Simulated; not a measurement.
# How the atoms sit in Rb₂SnCl₆

Rb₂SnCl₆ (space group Fm3̄m, No. 225), a = 10.102 Å. The picture shows the structure after relaxing cell and atoms with PBEsol.

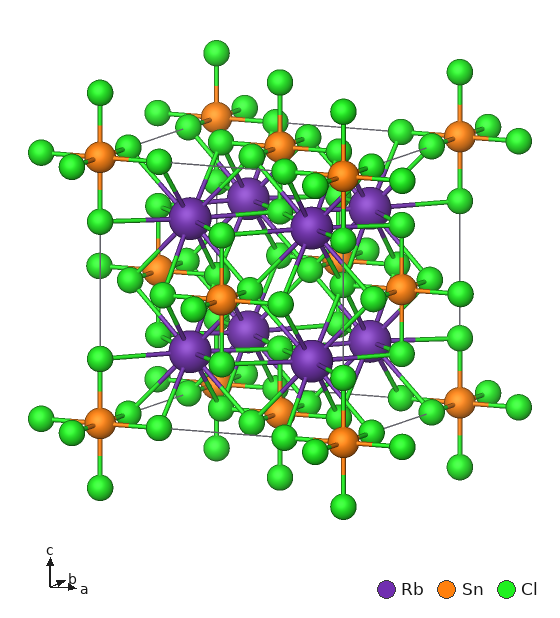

Atoms beyond the cell are drawn where they complete the neighbours of those inside.

## Read from the plot

1. How many Cl atoms surround each Rb, and how are they arranged?
2. By how many Cl atoms is Sn surrounded, and in which shape?
3. And seen from Cl: to which atoms is it bound?

## Answers

1. Twelve Cl, at the corners of a cuboctahedron, 3.57 Å away.
2. Six Cl, at the corners of a regular octahedron, 2.45 Å away.
3. To four Rb and one Sn.

The structure is taken as given: this run doesn't tell whether it is the form that the compound takes at room conditions.

Cost of the run (cell relaxation, PBEsol, Rb2SnCl6, 9 atoms, k-mesh 5×5×5, cutoff 420 eV): 27 s of wall time on 1 thread of Arm Neoverse V1, shared host.
